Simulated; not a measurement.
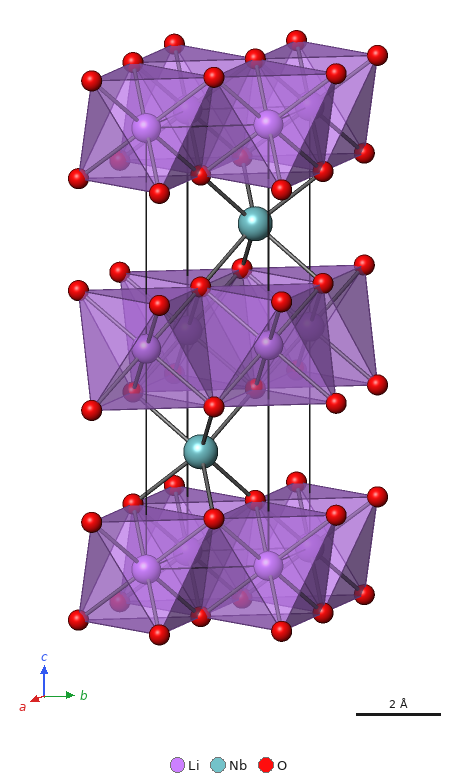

*The input geometry (polyhedral view of the cell of the calculation, seen slightly off an axis; polyhedra are completed across the faces of the cell).*

**Single-point calculation, with input and output: LiNbO₂**

The run: single-point calculation of LiNbO₂ (P6₃/mmc, 8 atoms in the cell). Method and program: DFT, PBE, plane waves, PAW, no spin polarisation.

The structure derives from an entry of the Crystallography Open Database. The geometry comes from this level: r2SCAN (a point of a series of volumes). Figures and captions count atoms from 1; the log counts them from 0 in places.

The input:
```yaml
crystal:
  lattice:
    - [2.9786772678, 0.0, 0.0]
    - [-1.4893386339, 2.5796101836, 0.0]
    - [0.0, 0.0, 10.7064129794]
  atoms:
    - { symbol: Li, position: [0.0, 0.0, 0.0] }
    - { symbol: Li, position: [0.0, 0.0, 0.5] }
    - { symbol: Nb, position: [0.3333333333, 0.6666666667, 0.75] }
    - { symbol: Nb, position: [0.6666666667, 0.3333333333, 0.25] }
    - { symbol: O, position: [0.3333333333, 0.6666666667, 0.123179739] }
    - { symbol: O, position: [0.6666666667, 0.3333333333, 0.623179739] }
    - { symbol: O, position: [0.3333333333, 0.6666666667, 0.376820261] }
    - { symbol: O, position: [0.6666666667, 0.3333333333, 0.876820261] }
kpoints:
  mp_grid: { grid: [6, 6, 2] }
hamiltonian:
  xc: pbe
scf:
  occupations: { method: fermi_dirac, width: 0.02 }
  n_extra_bands: 6
output:
  forces: true
  stress: true
  eigenvalues: true
basis:
  ecutwfc: 260
```

Machine: 2 threads of Intel Xeon @ 2.50GHz (Skylake/Cascade Lake), 189 GiB of memory available, shared host.

Launch command:
```bash
dft run input.yaml --threads 2 --pin off --max-ram 3686MiB --backend cpu --events-out ev --progress --plain --runs-dir out
```

Output:
```
Warning: basis.ecutwfc = 260 eV is below the records' recommended 420 eV, and the density's cutoff is lower with it unless basis.ecutrho_ratio is high enough to keep the records' density cutoff: compare with a run at a higher cutoff
scf.n_extra_bands = 6 over 28 filled bands (N_el = 56.0): the run solves 34 bands
Engine: dft, x86_64-unknown-linux-gnu
Pseudopotentials: kind: paw
Pseudopotential: Li, paw, valence charge 3, recommended cutoff 420 eV (normal), Li.paw
Pseudopotential: Nb, paw, valence charge 13, recommended cutoff 420 eV (normal), Nb.paw
Pseudopotential: O, paw, valence charge 6, recommended cutoff 420 eV (normal), O.paw
Functional definition: PBE
  parameter kappa = 0.804
  parameter beta = 0.06672455060314922
  exchange = pbe_x(kappa = kappa, mu = beta*pi^2/3)
  correlation = pbe_c(beta = beta)
Crystal: 8 atoms, lattice volume = 82.266 Å³
Basis set: ecut = 260 eV, 761 PW (Γ), exchange–correlation on 32×32×120 points (8 copies of the dense FFT grid, shifted against one another)
Bands: 34, of which v1, the nominal top of the filled ones, is band 28 counted from 1 (27 counted from 0)
Symmetry: 24 space group operations
Space group: P63/mmc (ITA 194), of the structure as read, at distance tolerance 4.3e-5 Å
k-points: 14 of 72
Non-local potential: Li, projectors of the file, l = 0: 3, l = 1: 2, l = 2: 1
Non-local potential: Nb, projectors of the file, l = 0: 3, l = 1: 2, l = 2: 2, l = 3: 1
Non-local potential: O, projectors of the file, l = 0: 2, l = 1: 2, l = 2: 1
PAW form: soft (Blöchl's): semilocal exchange-correlation on the pseudo side does not see the compensation charge
PAW one-centre angular grid: Li, 110 points (default); XC on 64 Gauss nodes
PAW one-centre angular grid: Nb, 590 points (default); XC on 64 Gauss nodes
PAW one-centre angular grid: O, 110 points (default); XC on 64 Gauss nodes
Initial density: superposition of atomic densities (neutral atoms: chi_scale 0, normalization atom), corrected by the library's trained network
Initial wavefunctions: pseudopotential atomic-orbital guess
Functional: x = pbe(κ = 0.804, μ = 0.2195149727645171), c = pbe(β = 0.06672455060314922)
SCF iter   1: F=—  HF=-11786.634142 eV  |F-HF|=—  |Δ(HF+E_count)|=         —  Δρ=4.72e-2  dr2=7.17e-1  ethr=1.77e-3  ⟨swp⟩=6.4  Hψ=1991  notcnv=0
preconditioner: auto → Resta (q_TF=auto, 2.559 Å⁻¹)  ε∞=6.5  [insulator: Δε(μ)=1.529 eV  Ē_g=10.465 eV  σ=0.020 eV  W_gap=1.00  n_scr=26 (ndim 8)  ℏωp=24.6 eV  f_vac=0.000  D(μ)=0.00/eV (n_scr^D=0)  ε∞_Penn≈6.5]
SCF iter   2: F=—  HF=-11786.527582 eV  |F-HF|=—  |Δ(HF+E_count)|=   1.07e-1  Δρ=1.76e-2  dr2=1.36e-1  ethr=1.28e-3  ⟨swp⟩=2.0  Hψ=870  notcnv=0  defer=24
SCF iter   3: F=—  HF=-11786.527803 eV  |F-HF|=—  |Δ(HF+E_count)|=   2.21e-4  Δρ=9.92e-3  dr2=1.71e-2  ethr=2.43e-4  ⟨swp⟩=2.0  Hψ=646  notcnv=0  defer=28
SCF iter   4: F=—  HF=-11786.536959 eV  |F-HF|=—  |Δ(HF+E_count)|=   9.16e-3  Δρ=8.85e-4  dr2=3.97e-4  ethr=3.05e-5  ⟨swp⟩=2.0  Hψ=700  notcnv=0  defer=28
SCF iter   5: F=—  HF=-11786.537043 eV  |F-HF|=—  |Δ(HF+E_count)|=   8.37e-5  Δρ=1.12e-4  dr2=1.11e-5  ethr=7.10e-7  ⟨swp⟩=2.0  Hψ=644  notcnv=0  defer=28
SCF iter   6: F=—  HF=-11786.536929 eV  |F-HF|=—  |Δ(HF+E_count)|=   1.14e-4  Δρ=3.66e-5  dr2=2.06e-6  ethr=1.98e-8  ⟨swp⟩=2.0  Hψ=822  notcnv=0  defer=28
SCF iter   7: F=-11786.536930 eV  HF=-11786.536930 eV  |F-HF|=8.42e-10  |Δ(HF+E_count)|=   8.00e-8  Δρ=5.75e-6  dr2=2.36e-8  ethr=1.79e-10  ⟨swp⟩=6.9  Hψ=1910  notcnv=0
SCF 1 converged in 7 iterations: F = -11786.536930 eV  dr2 = 2.36e-8
  greatest PAW one-centre occupation: 1.001 electrons in one spin orbital (limit 2), on the Nb atom at site 3 (counted from 0), in its partial waves of l = 1
SCF converged after 7 iterations
Free energy (F): -11786.536930 eV
Harris-Foulkes:  -11786.536930 eV  (|F-HF|=8.42e-10)
Internal energy: -11786.536930 eV  (E = F + TS)
E sigma→0 (E₀):  -11786.536930 eV
Fermi energy:    13.011273 eV
--- Per-component energies (eV) ---
  E_band       = -390.446890
  E_kinetic    = 1554.578086
  E_local      = -3357.816506  (includes V_loc(G=0)·N_el)
  E_nonlocal   = 334.685739
  E_hartree    = 1145.151531
  E_xc         = -676.449751
  E_vxc        = -841.653579  (∫ρ·V_xc dr)
  E_paw        = -6809.587876  (= ΣΔE_a)
  E_vpaw       = -370.598674  (= ΣTr[D̂ρ^β])
  E_aug_tail   = 0.054373  (compensation charges beyond the density's cutoff)
  E_ewald      = -3977.152526
  E_smearing   = -0.000000  (= −TS)
  E_closure    = 0.000000  (closes the sum)
  Σ components = -11786.536930   (vs F -11786.536930, Δ=0.00e0)
--- Forces (eV/Å), atoms counted from 1 ---
  atom   1  Li    -0.00000000    -0.00000000     0.00000000
  atom   2  Li    -0.00000000     0.00000000     0.00000000
  atom   3  Nb    -0.00000000     0.00000000     0.00000000
  atom   4  Nb     0.00000000    -0.00000000     0.00000000
  atom   5  O     -0.00000000    -0.00000000     0.92598252
  atom   6  O     -0.00000000     0.00000000     0.92598252
  atom   7  O      0.00000000    -0.00000000    -0.92598252
  atom   8  O     -0.00000000     0.00000000    -0.92598252
  max |Σ_I F_I| component: 1.11e-16 eV/Å
--- Stress (GPa, compression-positive) ---
      -12.769009       0.000000      -0.000000
        0.000000     -12.769009       0.000000
       -0.000000       0.000000     -10.434885
  P = ⅓ Tr σ = -11.9910 GPa (-119.910 kbar)
--- Band table (eV; the first three rows and the last of 14) ---
  k-point 0: bands = ["-43.7643", "-43.7640", "-33.6393", "-33.6367", "-20.0004", "-19.9981", "-19.2605", "-19.2605", "-19.2603", "-19.2603", "-7.9482", "-7.7857", "-6.9862", "-6.7860", "4.7460", "5.6481", "7.3730", "7.5729", "7.5729", "7.6072", "7.6072", "8.2302", "8.2302", "8.3359", "8.3359", "8.7631", "11.8422", "12.2661", "13.7790", "13.7790", "13.8457", "13.8457", "14.7630", "14.9522"]
  k-point 1: bands = ["-43.7641", "-43.7641", "-33.6378", "-33.6378", "-19.9940", "-19.9940", "-19.2629", "-19.2629", "-19.2629", "-19.2629", "-7.8742", "-7.8742", "-6.8788", "-6.8788", "5.1244", "5.1244", "7.5734", "7.5734", "7.5734", "7.5734", "8.1730", "8.1730", "8.2551", "8.2551", "8.2551", "8.2551", "12.1270", "12.1270", "13.8067", "13.8067", "13.8067", "13.8067", "14.8524", "14.8524"]
  k-point 2: bands = ["-43.7301", "-43.7299", "-33.6344", "-33.6323", "-19.9309", "-19.9287", "-19.5429", "-19.5402", "-19.3196", "-19.3162", "-7.7005", "-7.5401", "-7.0285", "-6.8463", "5.1121", "6.0195", "6.7985", "6.8242", "6.9840", "7.5093", "7.7609", "7.8625", "7.8673", "7.9865", "8.3430", "8.7849", "11.4825", "11.5801", "13.8898", "14.0459", "14.1674", "14.2255", "14.5845", "14.7186"]
  k-point 13: bands = ["-43.6084", "-43.6084", "-33.6167", "-33.6167", "-20.0801", "-20.0801", "-19.9127", "-19.9127", "-19.6790", "-19.6790", "-7.1094", "-7.1094", "-6.7945", "-6.7945", "5.2864", "5.2864", "6.2163", "6.2163", "6.4520", "6.4520", "6.8676", "6.8676", "7.7717", "7.7717", "7.7718", "7.7718", "11.7253", "11.7253", "14.1754", "14.1754", "15.8374", "15.8374", "15.8979", "15.8979"]
```

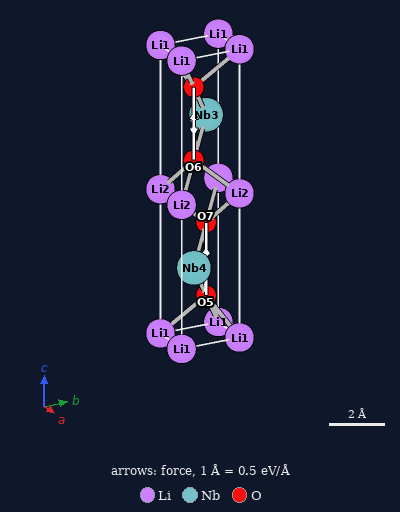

*Forces on the atoms as white arrows (ball-and-stick view of the cell of the calculation, seen slightly off an axis; atoms are numbered from 1 in the order of the input).*

The largest act on all 4 O atoms (0.93 eV/Å). The geometry is not a stationary point of this energy.

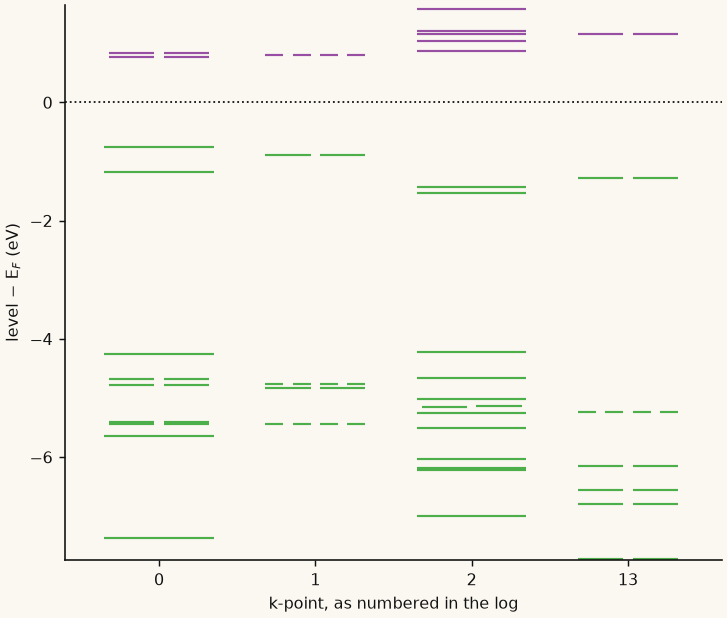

*Kohn–Sham levels near the Fermi level (dotted) at the few k-points that the log prints; levels within 0.02 eV of each other stand side by side.*

Among these points the highest filled and lowest empty levels are 1.51 eV apart, which is the gap on the mesh.

Summary:

| quantity | value |
| --- | --- |
| outcome | converged |
| space group (tolerance 0.01 Å) | P6₃/mmc (194) |
| electrons treated | 56 |
| free energy | −11786.5369 eV |
| Fermi energy | 13.011 eV |
| gap on the k-point mesh | 1.51 eV |
| pressure | −11.99 GPa |
| largest force (length of the vector) | 0.926 eV/Å |
| wall time | 4 s (CPU time 3.1 s) |
| peak memory | 0.33 GiB |

The program warns: the cutoff is below the recommended one.
